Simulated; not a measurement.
# Atoms in Ir

Ir, cubic, space group Fm3̄m (No. 225); a = 3.808 Å. Cell and atoms were relaxed with LDA.

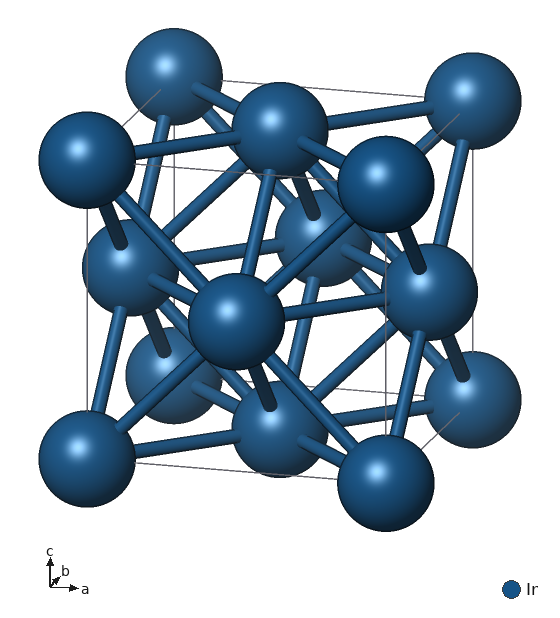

The frame is the conventional cell.

Each Ir has twelve Ir neighbours, 2.69 Å away, at the corners of a regular cuboctahedron.

The conventional cell holds 4 formula units in 55.2 Å³, which makes a density of 23.12 g/cm³.

The run (cell relaxation, LDA, Ir, 1 atom, k-mesh 18×18×18, cutoff 925.2 eV) took 7.4 s on 4 threads of Arm Neoverse V1, shared host.
